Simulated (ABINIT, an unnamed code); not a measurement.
# Excitons of Ca2Si (Fm-3m): kernels and approximations, part 2 of 3

Aim: the absorption spectrum of Ca2Si (Fm-3m) with electron-hole interaction, and what each part of the kernel does.

ABINIT 10.8.3.22 (patched build) and the unnamed code; LDA and many-body steps on it, plane waves. Known limits of the many-body steps: not at the basis limit; mesh may overstate the screening; coarse k mesh; bindings not settled in the k mesh.

So far. Step 5 (Excitons): The lowest state lies at 1.006 eV, 0.038 eV under the direct gap. Step 6 (Triplet (no exchange term)): The lowest triplet lies at 0.972 eV; without spin-orbit coupling triplets are dark, so no spectrum is read.

**7. Beyond Tamm-Dancoff**

Level of this step: Bethe-Salpeter equation on LDA with a scissors shift, plane waves, norm-conserving pseudopotentials (ABINIT).

Contents of run.abi:

```
acell 3*1.0 Angstrom
rprim 
  -0.000000000000 3.585232820000 3.585232820000
  3.585232820000 -0.000000000000 3.585232820000
  3.585232820000 3.585232820000 -0.000000000000
ntypat 2
znucl 20 14
natom 3
typat 1 1 2
xred 
  0.750000000000 0.750000000000 0.750000000000
  0.250000000000 0.250000000000 0.250000000000
  0.000000000000 0.000000000000 0.000000000000
pp_dirpath "pseudos"
pseudos "Ca.upf, Si.upf"
ecut 30
ngkpt 2 2 2
nshiftk 1
shiftk 0 0 0
kptopt 1
chksymbreak 0
istwfk *1
occopt 1
irdwfk 1
optdriver 99
bs_calctype 1
mbpt_sciss 0.535 eV
bs_loband 10
nband 16
bs_exchange_term 1
bs_coulomb_term 11
bs_coupling 1
bs_algorithm 1
bs_freq_mesh 0 5 0.05 eV
zcut 0.15 eV
ecuteps 3.6
ecutwfn 15
inclvkb 2
irdscr 1
indata_prefix "in"
outdata_prefix "out"
tmpdata_prefix "tmp"
```

On the command line:

```
> abinit run.abi > log
```

Numbers of over 12 decimals in the logs are rounded to 6 here.

What it wrote:

```text
.Version 10.8.3.22 of ABINIT. v10.8.2 released Aug 2026.

 Symmetries : space group Fm -3 m (#225); Bravais cF (face-center cubic)
[... echo of the input left out ...]
== DATASET  1 ==================================================================
-   mpi_nproc: 1, omp_nthreads: -1 (-1 if OMP is not activated)

--- !DatasetInfo
iteration_state: {dtset: 1, }
dimensions: {natom: 3, nkpt: 3, mband: 16, nsppol: 1, nspinor: 1, nspden: 1, mpw: 1759, }
cutoff_energies: {ecut:  15.0, pawecutdg:  -1.0, }
electrons: {nelect:   2.40000000E+01, charge:   0.00000000E+00, occopt:   1.00000000E+00, tsmear:   1.00000000E-02, }

 Exciton: Calculation of dielectric properties by solving the Bethe-Salpeter equation
 in frequency domain and reciprocal space on a transitions basis set.
 Based on a program developed by L. Reining, V. Olevano, F. Sottile,
 S. Albrecht, and G. Onida. Incorporated in ABINIT by M. Giantomassi.

.Using double precision arithmetic ; gwpc =  8

[... cell and pseudopotentials left out ...]
--------------------------------------------------------------------------------

 ==== K-mesh for the wavefunctions ====
 Number of points in the irreducible wedge :     3
[... list of points left out ...]
 Together with 48 symmetry operations and time-reversal symmetry
 yields     8 points in the full Brillouin Zone.

 ==== Q-mesh for the screening function ====
 Number of points in the irreducible wedge :     3
[... list of points left out ...]
 Together with 48 symmetry operations and time-reversal symmetry
 yields     8 points in the full Brillouin Zone.

 vcoul_init : cutoff-mode = AUXILIARY_FUNCTION
 q-points for optical limit:   1
     1)      0.000010    0.000020    0.000030
 setmesh: FFT mesh size selected  =    25x   25x   25
[...]
q = (  1.245104  0.000000  0.000000) [r.l.u.]
 q = (  0.000000  1.245104  0.000000) [r.l.u.]
 q = (  0.000000  0.000000  1.245104) [r.l.u.]
 q = (  0.000000  1.078292  1.078292) [r.l.u.]
 q = (  1.078292  0.000000  1.078292) [r.l.u.]
 q = (  1.078292  1.078292  0.000000) [r.l.u.]
 Number of electrons calculated from density =   23.9930; Expected =   24.0000
 average of density, n =  0.038575
 r_s =    1.8360
 omega_plasma =   18.9456 [eV]

. Writing resonant excitonic Hamiltonian on file out_BSR; file size=   0.00 [Gb].
. Writing coupling excitonic Hamiltonian on file out_BSC; file size=   0.00 [Gb].
. Direct diagonalization of the full excitonic Hamiltonian, Matrix size= 192
. Using LAPACK sequential version to solve FHv = ev with H positive definite.
 First excitonic eigenvalue:    1.01 [eV].
 Last  excitonic eigenvalue:    6.37 [eV].

 GW  direct gap       1.04  0.00 [eV]
 EXC direct gap       1.01  0.00 [eV]
 EXC binding energy   0.04  0.00 [eV]

 Excitonic eigenvalues up to the GW energy gap [eV]
 97 (  1.01  0.00)
 98 (  1.03  0.00)
 99 (  1.03  0.00)

 Macroscopic dielectric function:
 omega [eV] <KS_RPA_nlf>  <GW_RPA_nlf>  <BSE>
   0.0000  80.9785   0.0000  47.9512   0.0000  42.2489  -0.0000
   0.0500  81.3532   3.3099  48.0218   0.4588  42.3080   0.3820
   0.1000  82.4842   6.9191  48.2349   0.9288  42.4863   0.7727
[...]
0.4000  92.2015  69.7939  53.0136   4.8198  46.4612   3.9417
   0.4500  76.7308  93.4314  54.5699   5.8774  47.7469   4.7796

 Writing KS-RPA macroscopic dielectric function without local fields to file: out_RPA_NLF_MDF
 Writing GW-RPA macroscopic dielectric function without local fields to file: out_GW_NLF_MDF
 Writing EXC Macroscopic dielectric function to file: out_EXC_MDF

== END DATASET(S) ==============================================================
================================================================================

 -outvars: echo values of variables after computation  --------
           etotal      0.0000000000E+00
            nband          16
             nkpt           3
          spgroup         225
 [... the other variables as echoed above ...]

 Calculation completed.
```

Hardware: 1 MPI rank of Arm Neoverse V2, shared host.

Numbers from this step:

```
direct gap of the transition levels              : 1.044 eV
transitions in the window                        : 96
lowest state                                     : 1.01 eV
binding of the lowest state below the direct gap : 0.03400 eV
Coulomb term of one mesh cell                    : 0.06638 eV
```

The binding is 0.51 times the screened Coulomb term of one mesh cell (0.07 eV), so it is not shown settled.

The lowest state lies at 1.010 eV, 0.034 eV under the direct gap.

The ε₂ has structure finer than the step of the table below, so its rows give means over 0.25 eV, whole bins alone (the curve runs from 0 to 5 eV). Peaks (eV: height): BSE 1.100: 97.7, 2.150: 57.5, 3.150: 33.0; no electron-hole interaction 1.050: 110, 2.100: 56.1, 3.100: 48.5; Kohn-Sham, no shift 0.500: 108, 1.550: 55.1, 2.600: 48.6.

Mean over the three Cartesian directions of q; broadening 0.15 eV; transition window only. Limits: finite bands, cutoff and mesh; coarse k mesh; exciton not shown settled in the k mesh. Table of ε₂ by photon energy; means over each step:

```tsv
photon energy (eV)	BSE	no electron-hole interaction	Kohn-Sham, no shift
0.25	2.17	2.63	27.9
0.50	6.11	7.61	88.3
0.75	19.4	25.7	35.7
1.00	73.3	87.3	13.2
1.25	49.4	45.1	15.6
1.50	15.4	15.1	43.2
1.75	13.6	14.8	31.9
2.00	36.3	39.6	31.3
2.25	41.3	35.9	27.9
2.50	31.2	30.5	42.8
2.75	21.5	28.2	27.4
3.00	22.2	40.8	7.90
3.25	24.5	32.2	3.59
3.50	7.49	9.28	2.17
3.75	3.19	4.03	1.61
4.00	1.91	2.39	1.70
4.25	1.40	1.74	3.21
4.50	1.32	1.69	3.98
4.75	2.15	2.96	1.56
```

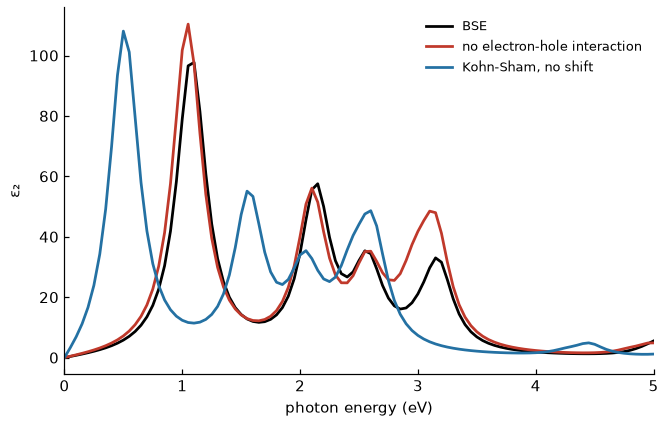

ε₂, plotted against photon energy.

**8. RPA with local fields (no direct term)**

run.abi, as its differences from that of step 7:

```diff
@@ -28,8 +28,8 @@
 bs_loband 10
-nband 16
+nband 21
 bs_exchange_term 1
-bs_coulomb_term 11
-bs_coupling 1
-bs_algorithm 1
-bs_freq_mesh 0 5 0.05 eV
+bs_coulomb_term 0
+bs_coupling 0
+bs_algorithm 2
+bs_freq_mesh 0 7 0.05 eV
 zcut 0.15 eV
@@ -39,2 +39,4 @@
 irdscr 1
+bs_haydock_niter 300
+bs_haydock_tol -0.02 0
 indata_prefix "in"
```

On the command line:

```
> abinit run.abi > log
```

What it wrote:

```text
.Version 10.8.3.22 of ABINIT. v10.8.2 released Aug 2026.

 Symmetries : space group Fm -3 m (#225); Bravais cF (face-center cubic)
[... echo of the input left out ...]
== DATASET  1 ==================================================================
-   mpi_nproc: 1, omp_nthreads: -1 (-1 if OMP is not activated)

--- !DatasetInfo
iteration_state: {dtset: 1, }
dimensions: {natom: 3, nkpt: 3, mband: 21, nsppol: 1, nspinor: 1, nspden: 1, mpw: 1759, }
cutoff_energies: {ecut:  15.0, pawecutdg:  -1.0, }
[...]
0.0500  83.2992   3.3117  49.7414   0.4601  43.3355   0.3380
   0.1000  84.4311   6.9227  49.9551   0.9313  43.4940   0.6833
[...]
0.4000  94.1667  69.8087  54.7463   4.8299  47.0074   3.4308
   0.4500  78.7012  93.4482  56.3061   5.8888  48.1364   4.1385

== END DATASET(S) ==============================================================
================================================================================

 -outvars: echo values of variables after computation  --------
           etotal      0.0000000000E+00
            nband          21
             nkpt           3
          spgroup         225
 [... the other variables as echoed above ...]

 Calculation completed.
```

This step gave:

```
direct gap of the transition levels : 1.044 eV
transitions in the window           : 216
```

The ε₂ has structure finer than the step of the table below, so its rows give means over 0.25 eV, whole bins alone (the curve runs from 0 to 6.95 eV). Peaks (eV: height): BSE 1.100: 96.8, 2.200: 46.2, 3.350: 53.0; no electron-hole interaction 1.050: 110, 2.100: 56.2, 3.100: 48.8; Kohn-Sham, no shift 0.500: 108, 1.550: 55.2, 2.600: 48.9.

Mean over the three Cartesian directions of q; broadening 0.15 eV; transition window only. Limits: finite bands, cutoff and mesh; coarse k mesh. Table of ε₂ by photon energy; means over each step:

```tsv
photon energy (eV)	BSE	no electron-hole interaction	Kohn-Sham, no shift
0.25	1.90	2.63	27.9
0.50	5.23	7.62	88.3
0.75	15.6	25.8	35.7
1.00	63.1	87.3	13.2
1.25	57.5	45.2	15.7
1.50	16.2	15.2	43.2
1.75	10.8	14.8	32.0
2.00	22.8	39.7	31.4
2.25	37.2	36.0	28.1
2.50	22.4	30.7	43.0
2.75	21.5	28.4	27.9
3.00	21.9	41.1	8.67
3.25	45.2	32.6	5.32
3.50	30.5	9.98	8.35
3.75	9.29	5.54	13.6
4.00	5.90	7.46	10.3
4.25	8.22	13.7	6.01
4.50	11.0	11.0	5.17
4.75	12.3	6.30	2.52
5.00	14.0	5.53	3.02
5.25	8.90	2.76	4.12
5.50	4.39	2.80	4.46
5.75	7.80	4.17	2.18
6.00	9.92	4.55	1.36
6.25	6.23	2.46	0.641
6.50	5.08	1.50	0.415
6.75	7.85	0.725	0.330
```

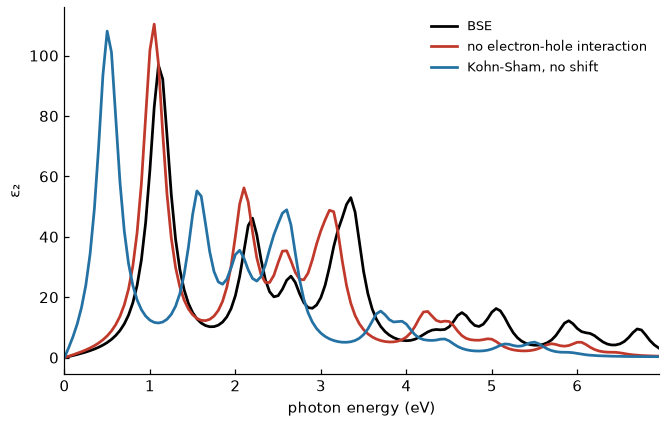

ε₂, plotted against photon energy.

**9. Dielectric constant by perturbation theory**

This step: unnamed code; DFT, LDA, linear response to an electric field, plane waves, PAW.

ε∞ sets how strongly the crystal screens. Perturbation theory gives it with local fields and without a sum over empty bands.

Contents of input.yaml:

```yaml
crystal:
  lattice:
    - [0.0, 3.58523282, 3.58523282]
    - [3.58523282, 0.0, 3.58523282]
    - [3.58523282, 3.58523282, 0.0]
  atoms:
    - { symbol: Ca, position: [0.75, 0.75, 0.75] }
    - { symbol: Ca, position: [0.25, 0.25, 0.25] }
    - { symbol: Si, position: [0.0, 0.0, 0.0] }
kpoints:
  mp_grid: { grid: [6, 6, 6] }
hamiltonian:
  xc: lda
scf:
  occupations: { method: fixed }
dielectric: {}
```

On the command line:

```
> dft run input.yaml --threads 1 --pin off --max-ram 1382MiB --backend cpu --events-out ev --progress --plain --runs-dir out
```

What it wrote:

```text
Engine: dft, aarch64-unknown-linux-gnu
Pseudopotentials: kind: paw
Pseudopotential: Ca, paw, valence charge 10, recommended cutoff 420 eV (normal), Ca.paw
Pseudopotential: Si, paw, valence charge 4, recommended cutoff 420 eV (normal), Si.paw
Functional definition: SPW92
  exchange = slater_x
  correlation = pw_c
Crystal: 3 atoms, lattice volume = 92.168 Å³
[...]
site 1:
         1.87747    0.00000    0.00000
         0.00000    1.87747   -0.00000
         0.00000    0.00000    1.87747
    site 2:
        -3.75494   -0.00000   -0.00000
        -0.00000   -3.75494    0.00000
         0.00000    0.00000   -3.75494
  Z* charge neutrality: 1.844e-4 e pre-enforcement
  solved inside a basis spanned on kpoints, on 8×8×8 k-points, its susceptibility summed on 10×10×10: ε∞ is read to err by 4.7e-2, Z* by 2.2e-2 e (field_mesh: kpoints solves on kpoints); Z* is corrected for what the basis lacks
[key lines of the parts left out:]
SCF converged after 7 iterations
Free energy (F): -4155.273830 eV
Fermi energy:    4.871417 eV
```

The job ended after 40 s (1 thread; peak memory 0.56 GiB).

The field response gives a mean ε∞ of 12.73, which the model screening below takes as its input.

**10. Model screening**

This step: ABINIT 10.8.3.22 (patched build); Bethe-Salpeter equation on LDA with a scissors shift, plane waves, norm-conserving pseudopotentials.

run.abi, as its differences from that of step 8:

```diff
@@ -30,3 +30,3 @@
 bs_exchange_term 1
-bs_coulomb_term 0
+bs_coulomb_term 21
 bs_coupling 0
@@ -38,3 +38,4 @@
 inclvkb 2
-irdscr 1
+mdf_epsinf 12.73
+irdden 1
 bs_haydock_niter 300
```

On the command line:

```
> abinit run.abi > log
```

What it wrote:

```text
.Version 10.8.3.22 of ABINIT. v10.8.2 released Aug 2026.

 Symmetries : space group Fm -3 m (#225); Bravais cF (face-center cubic)
[... echo of the input left out ...]
== DATASET  1 ==================================================================
-   mpi_nproc: 1, omp_nthreads: -1 (-1 if OMP is not activated)

--- !DatasetInfo
iteration_state: {dtset: 1, }
dimensions: {natom: 3, nkpt: 3, mband: 21, nsppol: 1, nspinor: 1, nspden: 1, mpw: 1759, }
cutoff_energies: {ecut:  15.0, pawecutdg:  -1.0, }
[...]
0.0500  83.2992   3.3117  49.7414   0.4601  56.3282   0.8013
   0.1000  84.4311   6.9227  49.9551   0.9313  56.6840   1.6325
[...]
0.4000  94.1667  69.8087  54.7463   4.8299  64.9716   9.8157
   0.4500  78.7012  93.4482  56.3061   5.8888  67.7522  12.5812

== END DATASET(S) ==============================================================
================================================================================

 -outvars: echo values of variables after computation  --------
           etotal      0.0000000000E+00
            nband          21
             nkpt           3
          spgroup         225
 [... the other variables as echoed above ...]

 Calculation completed.
```

This step gave:

```yaml
direct_gap_of_the_transition_levels: 1.044 eV
transitions_in_the_window: 216
coulomb_term_of_one_mesh_cell: 0.3556 eV
```

**11. Empty states on the mesh, 4×4×4 mesh, 27 bands**

This step: DFT, LDA, plane waves, norm-conserving pseudopotentials.

Contents of run.abi:

```
acell 3*1.0 Angstrom
rprim 
  -0.000000000000 3.585232820000 3.585232820000
  3.585232820000 -0.000000000000 3.585232820000
  3.585232820000 3.585232820000 -0.000000000000
ntypat 2
znucl 20 14
natom 3
typat 1 1 2
xred 
  0.750000000000 0.750000000000 0.750000000000
  0.250000000000 0.250000000000 0.250000000000
  0.000000000000 0.000000000000 0.000000000000
pp_dirpath "pseudos"
pseudos "Ca.upf, Si.upf"
ecut 30
ngkpt 4 4 4
nshiftk 1
shiftk 0.11 0.21 0.31
kptopt 3
chksymbreak 0
iscf -2
irdden 1
istwfk *1
nband 27
nbdbuf 4
tolwfr 1e-09
nstep 60
prtvol 0
indata_prefix "in"
outdata_prefix "out"
tmpdata_prefix "tmp"
```

On the command line:

```
> abinit run.abi > log
```

What it wrote:

```text
.Version 10.8.3.22 of ABINIT. v10.8.2 released Aug 2026.

 Symmetries : space group Fm -3 m (#225); Bravais cF (face-center cubic)
[... echo of the input left out ...]
== DATASET  1 ==================================================================
-   mpi_nproc: 1, omp_nthreads: -1 (-1 if OMP is not activated)

--- !DatasetInfo
iteration_state: {dtset: 1, }
dimensions: {natom: 3, nkpt: 64, mband: 27, nsppol: 1, nspinor: 1, nspden: 1, mpw: 4915, }
cutoff_energies: {ecut:  30.0, pawecutdg:  -1.0, }
[...]
-0.10906    0.11138    0.11625    0.11627    0.19509    0.19566    0.19727    0.29888
   0.30059    0.30156    0.32592    0.32881    0.33076    0.33686    0.34346    0.34507
   0.35487    0.36300    0.49594
 prteigrs : prtvol=0 or 1, do not print more k-points.

== END DATASET(S) ==============================================================
================================================================================

 -outvars: echo values of variables after computation  --------
            nband          27
             nkpt          64
          spgroup         225
 [... the other variables as echoed above ...]

 Calculation completed.
```

This step gave:

```
gap                                                           : 0.6027 eV
k of the valence top                                          : -0.4725, -0.4475, 0.0775
k of the conduction bottom                                    : 0.0275, -0.4475, -0.4225
least direct gap                                              : 0.6076 eV
k points computed                                             : 64
lowest point of the top converged band, above the valence top : 5.819 eV
```

On this mesh the gap is 0.603 eV.

**12. Denser, shifted k mesh (4×4×4)**

This step: Bethe-Salpeter equation on LDA with a scissors shift, plane waves, norm-conserving pseudopotentials.

run.abi, as its differences from that of step 11:

```diff
@@ -21,10 +21,23 @@
 chksymbreak 0
-iscf -2
+istwfk *1
+occopt 1
+irdwfk 1
+optdriver 99
+bs_calctype 1
+mbpt_sciss 0.535 eV
+bs_loband 10
+nband 22
+bs_exchange_term 1
+bs_coulomb_term 21
+bs_coupling 0
+bs_algorithm 2
+bs_freq_mesh 0 7 0.05 eV
+zcut 0.15 eV
+ecuteps 3
+ecutwfn 15
+inclvkb 2
+mdf_epsinf 12.73
 irdden 1
-istwfk *1
-nband 27
-nbdbuf 4
-tolwfr 1e-09
-nstep 60
-prtvol 0
+bs_haydock_niter 300
+bs_haydock_tol -0.02 0
 indata_prefix "in"
```

On the command line:

```
> abinit run.abi > log
```

What it wrote:

```text
.Version 10.8.3.22 of ABINIT. v10.8.2 released Aug 2026.

 Symmetries : space group Fm -3 m (#225); Bravais cF (face-center cubic)
[... echo of the input left out ...]
== DATASET  1 ==================================================================
-   mpi_nproc: 1, omp_nthreads: -1 (-1 if OMP is not activated)

--- !DatasetInfo
iteration_state: {dtset: 1, }
dimensions: {natom: 3, nkpt: 64, mband: 22, nsppol: 1, nspinor: 1, nspden: 1, mpw: 1751, }
cutoff_energies: {ecut:  15.0, pawecutdg:  -1.0, }
[...]
0.0500  15.8921   0.1658  12.1500   0.0406  12.4016   0.0535
   0.1000  15.9618   0.3398  12.1695   0.0818  12.4268   0.1080
[...]
0.4000  17.4663   2.4429  12.5868   0.3785  12.9795   0.5344
   0.4500  17.8064   3.3274  12.7154   0.4455  13.1547   0.6433

== END DATASET(S) ==============================================================
================================================================================

 -outvars: echo values of variables after computation  --------
           etotal      0.0000000000E+00
            nband          22
             nkpt          64
          spgroup         225
 [... the other variables as echoed above ...]

 Calculation completed.
```

This step gave:

* direct gap of the transition levels: 1.143 eV
* transitions in the window: 1920
* Coulomb term of one mesh cell: 0.1778 eV

**13. Empty states on the mesh, 4×4×4 mesh, 27 bands**

This step: DFT, LDA, plane waves, norm-conserving pseudopotentials.

run.abi, as its differences from that of step 12:

```diff
@@ -21,23 +21,10 @@
 chksymbreak 0
+iscf -2
+irdden 1
 istwfk *1
-occopt 1
-irdwfk 1
-optdriver 99
-bs_calctype 1
-mbpt_sciss 0.535 eV
-bs_loband 10
-nband 22
-bs_exchange_term 1
-bs_coulomb_term 21
-bs_coupling 0
-bs_algorithm 2
-bs_freq_mesh 0 7 0.05 eV
-zcut 0.15 eV
-ecuteps 3
-ecutwfn 15
-inclvkb 2
-mdf_epsinf 12.73
-irdden 1
-bs_haydock_niter 300
-bs_haydock_tol -0.02 0
+nband 27
+nbdbuf 4
+tolwfr 1e-09
+nstep 60
+prtvol 0
 indata_prefix "in"
```

On the command line:

```
> abinit run.abi > log
```

What it wrote:

```text
.Version 10.8.3.22 of ABINIT. v10.8.2 released Aug 2026.

 Symmetries : space group Fm -3 m (#225); Bravais cF (face-center cubic)
[... echo of the input left out ...]
== DATASET  1 ==================================================================
-   mpi_nproc: 1, omp_nthreads: -1 (-1 if OMP is not activated)

--- !DatasetInfo
iteration_state: {dtset: 1, }
dimensions: {natom: 3, nkpt: 64, mband: 27, nsppol: 1, nspinor: 1, nspden: 1, mpw: 4915, }
cutoff_energies: {ecut:  30.0, pawecutdg:  -1.0, }
[...]
-0.10906    0.11138    0.11625    0.11627    0.19509    0.19566    0.19727    0.29888
   0.30059    0.30156    0.32592    0.32881    0.33076    0.33686    0.34346    0.34507
   0.35487    0.36300    0.49594
 prteigrs : prtvol=0 or 1, do not print more k-points.

== END DATASET(S) ==============================================================
================================================================================

 -outvars: echo values of variables after computation  --------
            nband          27
             nkpt          64
          spgroup         225
 [... the other variables as echoed above ...]

 Calculation completed.
```

This step gave:

| Item | Value |
| --- | --- |
| gap | 0.6027 eV |
| k of the valence top | -0.4725, -0.4475, 0.0775 |
| k of the conduction bottom | 0.0275, -0.4475, -0.4225 |
| least direct gap | 0.6076 eV |
| k points computed | 64 |
| lowest point of the top converged band, above the valence top | 5.819 eV |

On this mesh the gap is 0.603 eV.

(Continued in part 3 of 3.)

[Paths, hosts, dates, memory and timing lines, banners, echoed tables and standing remarks are left out of the program output.]

[Logs are printed without paths, hosts, clocks, repeated set-up lines and the standing remarks that a program may print on its own settings, such as how far it seeks lower states.]

[Runs of the session that timed out or met a known fault of the program may be left out.]

[Hosts, paths, dates, database ids (printed as entryN), source tags and the programs' standing remarks are cut or masked in the printed files.]

[G0W0 gaps are taken among the corrected bands and points alone; a level outside them can change the order at an edge.]

[Where the unnamed code stands beside ABINIT at settings called matched, ABINIT's density can come from a denser mesh and the files from another edition; pairs whose starting gaps differed by over 0.03 eV were left out, so agreement reads better than it is.]
